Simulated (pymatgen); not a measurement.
# Cs₂LiMnC₆N₆: X-ray and neutron lines compared

Cs₂LiMnC₆N₆ (space group Fm3̄m, No. 225), with a = 10.667 Å. Both patterns were computed from this one structure by kinematic theory, for X-rays of 0.6887 Å and neutrons of 1.5402 Å (nuclear scattering alone). The axis Q = 4π sin θ/λ doesn’t depend on the wavelength, so lines of the same planes stand at the same place.

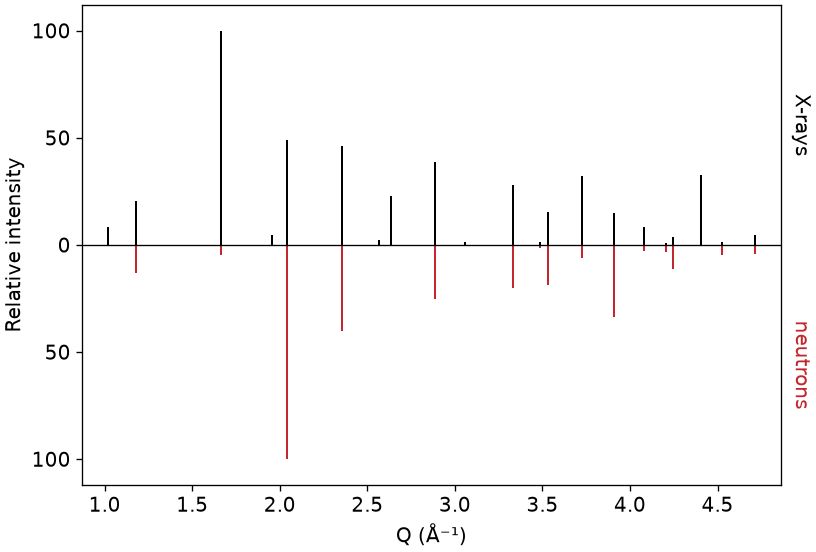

In the range that both cover, (220) (d = 3.771 Å) is the strongest line with X-rays and (222) (d = 3.079 Å) with neutrons. (222) goes from 49 % with X-rays to 100 % with neutrons. (220) goes from 100 % with X-rays to 5 % with neutrons. X-rays scatter from electrons, so Cs with 55 of them outweighs Li with 3, and the atoms' scattering falls off towards high Q. Neutrons scatter from nuclei, without such a fall-off, and with scattering lengths that have nothing to do with the number of electrons: 5.4 fm for Cs, −3.7 fm for Mn, 9.4 fm for N, 6.6 fm for C and −1.9 fm for Li. The negative sign of Mn and Li means a phase opposite to that of the other nuclei. Both patterns are scaled to their strongest line in the range shown; lines under about 1 % are missing.

Wall times of the underlying runs (pymatgen, Cs2LiMnC6N6), all on 1 thread of Arm Neoverse N1, shared host:

| run | wall time |
| --- | --- |
| X-ray powder pattern | 2.7 s |
| neutron powder pattern | 3 s |
